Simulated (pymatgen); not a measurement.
# X-ray powder lines of Ti₂AlC

Ti₂AlC is hexagonal, space group P6₃/mmc (No. 194). This is a computed pattern, not a measured one: kinematic X-ray intensities for X-rays of 0.7293 Å from 2° to 30°, with the atoms at rest and neutral spherical atoms. Lines under 0.5 % of the strongest are left out.

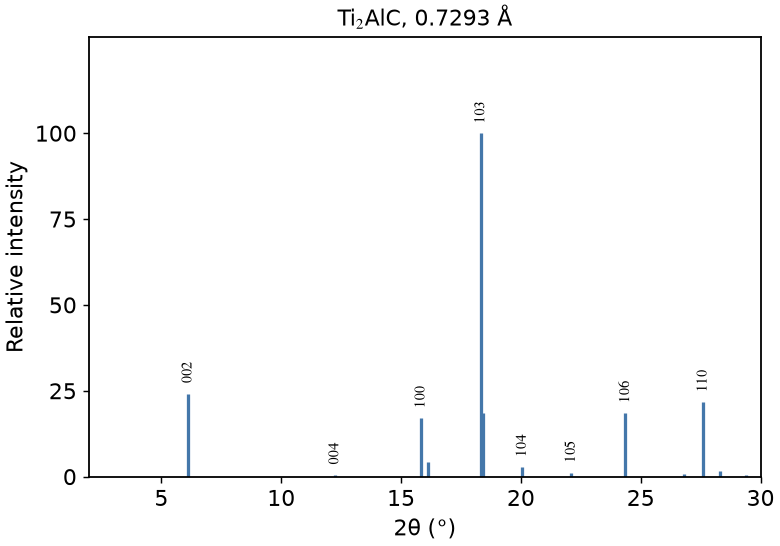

**(110) stands at 27.60° and (002) at 6.11°. What are a and c of this hexagonal cell?** (110) gives a = d√(4(h² + hk + k²)/3) = 1.529 × 2.000 = 3.06 Å; (002) gives c = 2d = 2 × 6.843 = 13.69 Å.

**What d belongs to the highest line, at 2θ = 18.32°?** d = λ / (2 sin θ) = 0.7293 / (2 × sin 9.160°) = 2.291 Å; the planes are (103).

**Where would the line at 6.11° stand with Cu Kα radiation (1.54184 Å)?** The spacing stays at 6.843 Å, so sin θ = 1.54184 / (2 × 6.843) = 0.1127 and 2θ = 12.9°.

Run time: 2.3 s on 1 thread of Arm Neoverse N1, shared host (pymatgen, X-ray powder pattern, Ti2AlC).
